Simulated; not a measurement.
# Charge state 0 of V_Al in AlN (P6_3mc), part 2 of 2

Aim: the structure, spin and electronic states of V_Al in AlN (P6_3mc) with charge 0. The model is a cell of 72 host atoms with 1 Al taken out.

Plane-wave PAW DFT, r2SCAN; relaxation and single points of a defect supercell.

So far: The structure; Relaxation, r2SCAN.

## Step 2: Relaxation, r2SCAN (continued)

Level of this step: plane-wave PAW DFT, r2SCAN; relaxation of all atoms of a defect supercell; PAW set soft_1.

Relaxation path:

| step | energy less that of the first step (eV) | largest force component (eV/Å) |
| --- | --- | --- |
| 1 | 0.0000 | 1.9444 |
| 2 | -1.8651 | 1.0089 |
| 3 | -2.4900 | 0.2020 |
| 4 | -2.4952 | 0.1522 |
| 5 | -2.4972 | 0.1049 |
| 6 | -2.5004 | 0.0412 |
| 7 | -2.5010 | 0.0039 |

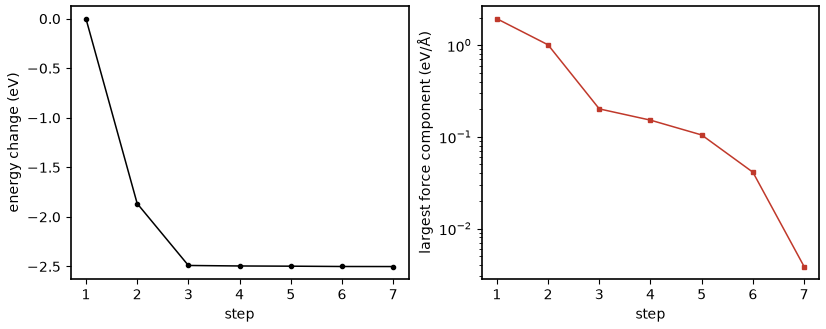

Energy and largest force along the relaxation.

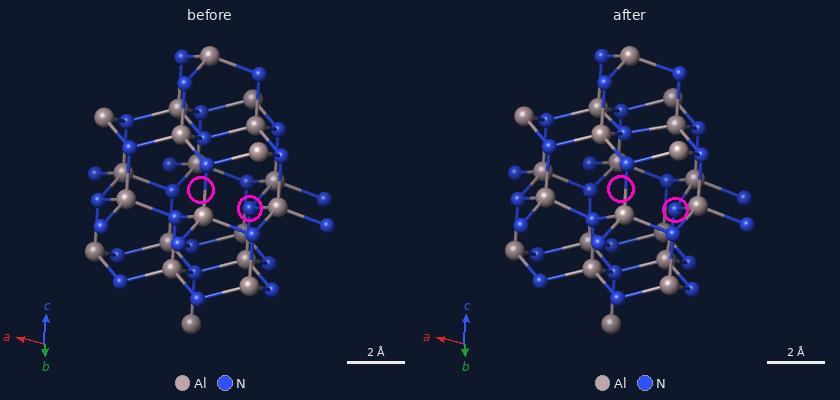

Before and after: the atoms that start within 5 Å of the centre. N11, which moves most, is ringed if it is among them. A ring with no atom in it marks the empty centre.

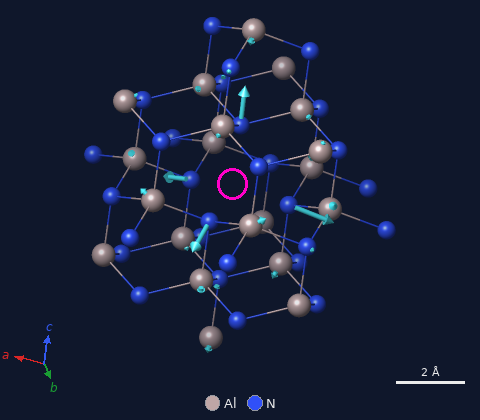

Displacements in the relaxation from the typed sites near the centre, exaggerated, the mean shift taken out; the longest in the cell stands for 0.21 Å. A ring marks the centre wherever it is empty.

The atoms that moved most (Å, from the sites as typed, ahead of the random displacement, the mean shift of all atoms taken out):

| atom | dx | dy | dz | length |
| --- | --- | --- | --- | --- |
| N11 | -0.170 | -0.093 | -0.067 | 0.205 |
| N42 | -0.004 | 0.193 | -0.066 | 0.204 |
| N34 | 0.138 | -0.080 | -0.049 | 0.167 |
| N39 | 0.004 | -0.003 | 0.165 | 0.165 |
| Al10 | -0.018 | 0.030 | 0.026 | 0.044 |
| Al41 | -0.034 | -0.001 | 0.026 | 0.043 |
| Al9 | 0.012 | 0.007 | -0.036 | 0.039 |
| Al2 | 0.013 | -0.029 | 0.020 | 0.037 |

The largest force component ends at 0.0039 eV/Å, within the tolerance of 0.02 eV/Å. The energy fell by 2.50 eV, counted from the randomly displaced start.

The atoms nearest to the centre after the run:

| atom | distance (Å) |
| --- | --- |
| N34 | 2.053 |
| N39 | 2.063 |
| N42 | 2.090 |
| N11 | 2.098 |
| Al36 | 3.062 |
| Al44 | 3.063 |
| Al13 | 3.066 |
| Al33 | 3.071 |
| Al40 | 3.089 |
| Al9 | 3.093 |
| N35 | 3.104 |
| Al57 | 3.107 |
| Al26 | 3.111 |
| Al65 | 3.120 |
| Al41 | 3.123 |
| Al10 | 3.128 |

## Step 3: Single point on the relaxed structure

The relaxed structure is kept and the sampling changed to a 2×2×2 shifted mesh. This run also reports how far each state near the gap is spread, and the spin density at the nuclei.

The sampling is now a 2×2×2 shifted mesh.

Input file q0_M3.point/input.yaml:

```yaml
crystal:
  checkpoint: "../q0_M3.relax.run"
  host: checkpoint
basis:
  ecutwfc: 500
  xc_grid: 2
hamiltonian:
  xc: r2scan
  pseudopotentials: { kind: paw, paw: { folder: soft_1 } }
kpoints:
  mp_grid: { grid: [2, 2, 2], shift: [0.5, 0.5, 0.5] }
magnetization:
  spin_polarized: true
  initial_magnetization: 3
  spin_locking: { lock_magnetization: hard }
scf:
  occupations: { method: fermi_dirac, width: 0.01 }
  max_iter: 100
output:
  forces: true
  eigenvalues: true
  charged_corrections:
    epsilon: [4.49, 4.49, 4.72]
    static_epsilon: [8.15, 8.15, 9.65]
    defect_position: [0.444444, 0.555556, 0.499602]
  eigenstates: { localisation: true }
  populations: true
  efg: {}
checkpoint:
  read: "../q0_M3.relax.run"
  write: "../q0_M3.point.run"
  compress: false
  write_wavefunctions: false
  write_every: 100000
```

On the command line:

```bash
$ dft run input.yaml --threads 4 --pin off --max-ram 15073MiB --backend cpu --events-out ev --progress --plain --runs-dir out
```

Numbers of over 12 decimals in the logs are rounded to 6 here.

What it wrote:

```text
[...]
crystal.checkpoint: the structure is that of <dir>, a `relax` run, at its step 7: its result, under r2scan at a charge of 0 e; 71 atoms read, 0 with a starting moment; crystal.structure_sha256 for this input is
[...]
Crystal: 71 atoms, lattice volume = 748.907 Å³
Basis set: ecut = 500 eV, 18913 PW (Γ), exchange–correlation on 144×144×150 points (8 copies of the dense FFT grid, shifted against one another)
Bands: 215, of which v1, the nominal top of the filled ones, is band 143 counted from 1 (142 counted from 0)
Symmetry: 1 space group operations
[...]
k-points: 4 of 8 (time reversal used)
[...]
Stability of the state it starts from, as read at its close in the collinear treatment: not read, because the mixer in use, unlike msr1, does not test its closes by its own steps (another_mixer); its run was given moments
Starting moments: Σ|m| = 3 μB on 71 of 71 sites; this step starts from the density that it was given
[...]
SCF iter  11: F=-32875.525023 eV  HF=-32875.525023 eV  |F-HF|=2.85e-8  |Δ(HF+E_count)|=   4.31e-7  Δρ=2.92e-6 (↑2.47e-6 ↓2.92e-6)  dr2=9.45e-8  dr2_τ=1.38e-9  dr2_m=4.95e-9  M=3.000 μB ∫|m|=3.346 μB  ethr=3.51e-11  ⟨swp⟩=4.4  Hψ=6578  notcnv=0
SCF 1 converged in 11 iterations: F = -32875.525023 eV  dr2 = 9.45e-8
[...]
this state was not tested for a lower state beside it, because the mixer in use, unlike msr1, does not test its closes by its own steps (another_mixer; see scf.mixing.algorithm and scf.lower_state_search)
SCF converged after 11 iterations
Magnetization: 3.0000 μB (144.0000 up, 141.0000 down)
Absolute magnetization: 3.3509 μB (∫|ρ↑−ρ↓|, with the PAW one-centre terms)
[...]
Per-site moments (μB) at R_I (Å): [(9.108962964765177e-6, 0.777627), (-0.000656564, 0.769623), (0.000302224, 0.772537), [... 68 left out ...]
Free energy (F): -32875.525023 eV
[...]
Internal energy: -32875.525023 eV  (E = F + TS)
E sigma→0 (E₀):  -32875.525023 eV
Fermi energy:    7.441756 (↑ 9.341550, ↓ 7.441756) eV
[...]
--- Forces (eV/Å), atoms counted from 1 ---
  atom   1  Al     0.00994092    -0.01294749    -0.03121746
  atom   2  Al     0.05269848     0.13317185    -0.01659179
  [... 6 atoms left out ...]
  atom   9  Al    -0.01602276    -0.03269715     0.07137400
  [... 1 atom left out ...]
  atom  11  N      0.00528138    -0.05165829     0.04250144
  [... 1 atom left out ...]
  atom  13  Al    -0.05917860    -0.05920152    -0.02014300
  [... 19 atoms left out ...]
  atom  33  Al     0.01768290    -0.00835083    -0.08813530
  atom  34  N      0.09124691    -0.05161632     0.02052586
  [... 1 atom left out ...]
  atom  36  Al     0.11674698    -0.06422544    -0.00433317
  [... 2 atoms left out ...]
  atom  39  N     -0.03682015     0.03228366     0.08040795
  atom  40  Al     0.02102194     0.01926356     0.05595020
  [... 1 atom left out ...]
  atom  42  N      0.04109071     0.01837225     0.03588967
  [... 1 atom left out ...]
  atom  44  Al     0.02042275     0.07825740    -0.03245505
  [... 27 atoms left out ...]
  max |Σ_I F_I| component: 1.06e-2 eV/Å
--- PAW observables at the nuclei: V_zz in 10²¹ V/m², potentials from the cell's mean, atoms counted from 1 ---
  [... 16 lines on atoms farther from the defect left out ...]
  atom   9  Al V_zz =    +0.866462   η = 0.8836   by run symmetry: allowed
            electrostatic potential = -1230.639723 V   contact ρ = 10108.206752 e/Å³   contact ρ_s (e/Å³): all electrons -0.139012, valence -0.133951
  [... 2 lines on atoms farther from the defect left out ...]
  atom  11  N  V_zz =    +8.784792   η = 0.0351   by run symmetry: allowed
[...]
atom  13  Al V_zz =    +1.175393   η = 0.5424   by run symmetry: allowed
[...]
atom  33  Al V_zz =    -0.752158   η = 0.4823   by run symmetry: allowed
[...]
atom  34  N  V_zz =    +7.830636   η = 0.0398   by run symmetry: allowed
[...]
atom  36  Al V_zz =    +1.221666   η = 0.6249   by run symmetry: allowed
[...]
atom  39  N  V_zz =    +7.122132   η = 0.0046   by run symmetry: allowed
[...]
atom  40  Al V_zz =    +0.843242   η = 0.9129   by run symmetry: allowed
[...]
atom  42  N  V_zz =    +8.743123   η = 0.0355   by run symmetry: allowed
[...]
atom  44  Al V_zz =    +1.159246   η = 0.5421   by run symmetry: allowed
[...]
--- Band table (eV; the first three rows and the last of 8) ---
[...]
[... further k-points left out ...]
--- Löwdin populations: 71 sites ---
  site symbol       q [e]    m [muB]
     0     Al      1.8630    -0.0002
     1     Al      1.8599    -0.0173
  [... 6 atoms left out ...]
     8     Al      1.8588    -0.0156
  [... 1 atom left out ...]
    10      N      5.7886     0.7572
  [... 1 atom left out ...]
    12     Al      1.8609    -0.0181
  [... 19 atoms left out ...]
    32     Al      1.8603    -0.0146
    33      N      5.8236     0.6832
  [... 1 atom left out ...]
    35     Al      1.8610    -0.0189
  [... 2 atoms left out ...]
    38      N      5.8497     0.6219
    39     Al      1.8589    -0.0156
  [... 1 atom left out ...]
    41      N      5.7904     0.7536
  [... 1 atom left out ...]
    43     Al      1.8608    -0.0181
  [... 27 atoms left out ...]
  spilling = 0.008408 (of n_electrons = 285.000000)
```

The job ended after 2.7 min (4 threads of Arm Neoverse V2, shared host; peak memory 4.5 GiB).

Under r2SCAN at a 2×2×2 shifted mesh the largest force component on this structure is 0.13 eV/Å, so it isn't at rest in these settings.

States next to the filling edge at the first k-point, on the run's own zero (eigenstates.tsv). The participation number counts the atoms that a state is spread over, of 71; bands count from 0.

| spin | band | energy (eV) | occupation | participation | largest share on | share |
| --- | --- | --- | --- | --- | --- | --- |
| down | 135 | 6.107 | 1.00 | 39.2 | N42 | 0.05 |
| down | 136 | 6.231 | 1.00 | 43.5 | N11 | 0.04 |
| down | 137 | 6.250 | 1.00 | 38.0 | N42 | 0.06 |
| down | 138 | 6.298 | 1.00 | 39.9 | N28 | 0.05 |
| down | 139 | 6.376 | 1.00 | 43.1 | N11 | 0.04 |
| down | 140 | 7.040 | 1.00 | 8.8 | N39 | 0.22 |
| down | 141 | 7.844 | 0.00 | 6.7 | N11 | 0.23 |
| down | 142 | 8.190 | 0.00 | 5.8 | N39 | 0.33 |
| down | 143 | 8.297 | 0.00 | 5.4 | N34 | 0.30 |
| down | 144 | 12.679 | 0.00 | 66.5 | Al18 | 0.02 |
| down | 145 | 12.738 | 0.00 | 62.9 | Al52 | 0.03 |
| up | 138 | 6.059 | 1.00 | 31.2 | N39 | 0.08 |
| up | 139 | 6.120 | 1.00 | 31.0 | N34 | 0.09 |
| up | 140 | 6.245 | 1.00 | 40.6 | N27 | 0.05 |
| up | 141 | 6.277 | 1.00 | 37.2 | N34 | 0.07 |
| up | 142 | 6.313 | 1.00 | 35.3 | N39 | 0.07 |
| up | 143 | 6.425 | 1.00 | 27.4 | N39 | 0.13 |
| up | 144 | 12.658 | 0.00 | 66.9 | Al18 | 0.02 |
| up | 145 | 12.707 | 0.00 | 63.0 | Al29 | 0.03 |
| up | 146 | 12.824 | 0.00 | 66.3 | N4 | 0.02 |
| up | 147 | 12.896 | 0.00 | 60.7 | Al18 | 0.03 |
| up | 148 | 12.981 | 0.00 | 61.9 | Al60 | 0.03 |

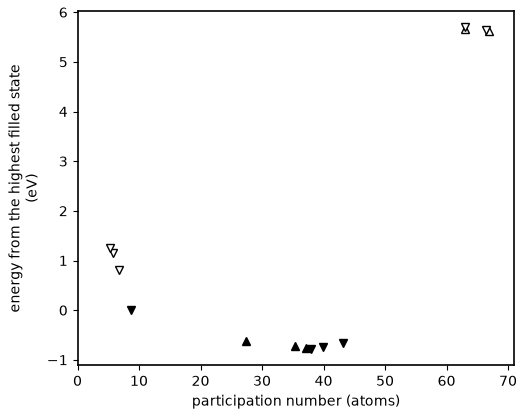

States next to the filling edge at the first k-point: energy against spread. Filled marks are occupied, open marks empty; triangles up and down are the spins.

Under r2SCAN at the first k-point of a 2×2×2 shifted mesh, the highest filled state is spin down, spread over 9 of 71 atoms, and the lowest empty one, 0.80 eV above it, is spin down, spread over 7 of 71 atoms.

Löwdin populations of the atoms near the centre, and their excess over far atoms of the same element, which can also hold differences between inequivalent host sites (the log counts sites from 0):

| atom | distance from the centre (Å) | electrons | excess |
| --- | --- | --- | --- |
| N34 | 2.05 | 5.824 | -0.242 |
| N39 | 2.06 | 5.850 | -0.216 |
| N42 | 2.09 | 5.790 | -0.275 |
| N11 | 2.10 | 5.789 | -0.277 |
| Al36 | 3.06 | 1.861 | -0.002 |
| Al44 | 3.06 | 1.861 | -0.002 |
| Al13 | 3.07 | 1.861 | -0.002 |
| Al33 | 3.07 | 1.860 | -0.003 |

The largest moments in the atoms' spheres: N11 0.51, N42 0.51, N34 0.46, N39 0.42, N58 0.06, N27 0.06 μB.

Contact couplings A = (2/3) μ0 ge μB gN μN ρs / (2S h), for each element's most abundant magnetic isotope:

| atom | isotope | distance from the centre (Å) | contact spin density (e/Å³) | A (MHz) |
| --- | --- | --- | --- | --- |
| N34 | 14N | 2.05 | 0.878 | 14.0 |
| N11 | 14N | 2.10 | 0.861 | 13.7 |
| N42 | 14N | 2.09 | 0.861 | 13.7 |
| N39 | 14N | 2.06 | 0.793 | 12.7 |
| Al10 | 27Al | 3.13 | -0.142 | -8.2 |
| Al41 | 27Al | 3.12 | -0.141 | -8.1 |
| Al9 | 27Al | 3.09 | -0.139 | -8.0 |
| Al40 | 27Al | 3.09 | -0.139 | -8.0 |
| Al36 | 27Al | 3.06 | -0.134 | -7.7 |
| Al13 | 27Al | 3.07 | -0.133 | -7.6 |

From the caveats of place-levels on the r2SCAN run of this state at a 2×2×2 shifted mesh, each cut to its opening words:

- charge 0 (3 μB): flagged: stability check not made

## Step 4: What came out

```json
{
 "charge": "0",
 "total moment": "3.00 μB, locked in the input",
 "energy gained in the first finished relaxation of this state as set up": "2.50 eV, from the randomly displaced start",
 "largest displacement from the ideal sites": "0.21 Å",
 "atoms nearest to the centre": "N 2.05, N 2.06, N 2.09, N 2.10, Al 3.06, Al 3.06, Al 3.07, Al 3.07, Al 3.09, Al 3.09, N 3.10, Al 3.11, Al 3.11, Al 3.12 Å",
 "highest filled state at the first k-point": "spin down, spread over 9 of 71 atoms",
 "lowest empty state at the first k-point": "0.80 eV above it, spin down, spread over 7 of 71 atoms",
 "largest moment in an atom's sphere": "0.51 μB on N11; 2 others come within a tenth of that",
 "largest contact hyperfine coupling": "14.0 MHz (14N, N34)"
}
```

What this shows: At charge 0 the cell relaxes by 2.50 eV from its start (a figure that depends in part on that start) in its first finished relaxation; after the last one (r2SCAN) atoms stand up to 0.21 Å from the ideal sites; at the first k-point the highest filled state is spread over 9 of 71 atoms and the lowest empty one lies 0.80 eV above it. place-levels (r2SCAN) holds charge 0 at 3 μB (lowest) and 1 μB (0.12 eV over the lowest), and puts (+1/0) at 0.30 eV and (0/−1) at 1.44 eV above the valence top, with a gap of 4.88 eV. The energy fell by 2.501 eV from the randomly displaced start; against the sites as typed, N11 ends farthest off, by 0.21 Å, once the mean shift is taken out. What this leaves open: r2SCAN makes the gap too small and tends to spread out bound carriers; force components of up to 0.13 eV/Å remain in a run at the final settings.

[Logs are printed without paths, hosts, clocks, repeated set-up lines and the standing remarks that a program may print on its own settings, such as how far it seeks lower states.]

[Hosts, paths, dates, database ids (printed as entryN), source tags and the programs' standing remarks are cut or masked in the printed files.]

[A defect's name tells the site on which it was built; relaxed atoms can leave that site.]

[For some hosts the program warned that the k-mesh of the response run may be too coarse for force constants and the static dielectric constant; such warnings are not shown here.]
